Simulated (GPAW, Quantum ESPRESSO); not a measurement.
LiB (P6_3/mmc), B K edge of atom 1, with 2 B at 1.55 Å (linear, site symmetry -6m2). Method: GPAW, LDA, excited-electron core hole (neutral cell), 12-atom cell with 5.1 Å between holes, 6×6×6 k points, dipole transitions, Gaussian full width 0.9 eV up to 4 eV, rising linearly to 3.5 eV at 25 eV.

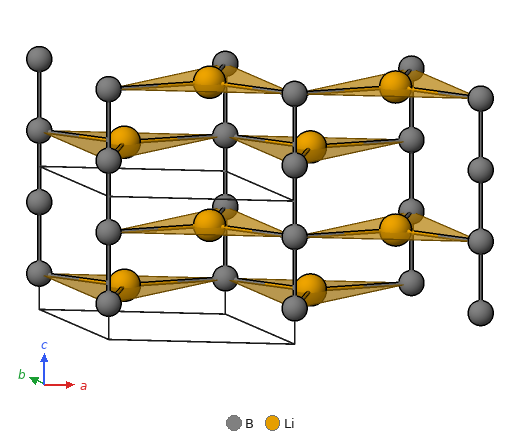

The structure (boron grey, lithium orange). 2×1×2 cells are drawn. Some periodic images of atoms are drawn too.

```
B Li
1.0
     4.00970    0.00000    0.00000
    -2.00485    3.47251    0.00000
     0.00000    0.00000    3.09538
B Li
2 2
Direct
  0.00000 0.00000 0.75000
  0.00000 0.00000 0.25000
  0.66667 0.33333 0.75000
  0.33333 0.66667 0.25000
```

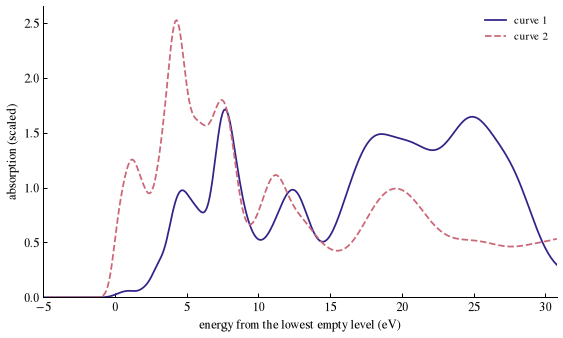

Energy from the lowest empty level; a common scale on which the isotropic spectrum has a mean of 1 over the first 20 eV.

Question: The curves are for the electric vector along different Cartesian axes of the cell as given, averaged over the symmetry-equivalent atoms. Which is which?

Curve 1: along z (c), main maxima 4.7 eV (0.98), 7.7 eV (1.71), 12.4 eV (0.98) and 18.6 eV (1.49). Curve 2: along x (⊥ c) (the other in-plane axis gives the same curve within 3 %), main maxima 1.2 eV (1.26), 4.3 eV (2.53) and 7.4 eV (1.80). A K edge sees empty p states on the absorber. Each direction probes the empty orbitals that point along it. The holes are only 5.1 Å apart, so the shape is probably not converged with cell size; no larger cell was run here. The structure is a computed Materials Project entry and may be a hypothetical form.

Run times and hardware (GPAW, LDA, LiB, cutoff 500 eV), all on 4 MPI ranks of Arm Neoverse V2, shared host:

| run | atoms | k-mesh | spectrum's k-mesh | empty bands | core hole | wall time |
| --- | --- | --- | --- | --- | --- | --- |
| SCF | 4 | 7×7×8 | – | – | – | 8.7 s |
| core-level spectrum | 12 | 5×5×5 | 6×6×6 | 80 | XCH | 2.9 min |

[Banner, clock and machine lines of the logs are left out without a mark of their own.]

[Logs are printed without paths, hosts, clocks, repeated set-up lines and the standing remarks that a program may print on its own settings, such as how far it seeks lower states.]

[Hosts, paths, dates, database ids (printed as entryN), source tags and the programs' standing remarks are cut or masked in the printed files.]

[Lists of maxima count a maximum above −3 eV only where it reaches 4 % of the highest in the window and stands out from its surroundings by 2 % of it (1.5 % where it reaches 55 %); shoulders and weaker maxima are passed over, and of the rest the first, up to two pre-edge ones and the few strongest are named.]

[This study's Quantum ESPRESSO runs used version 7.5.]
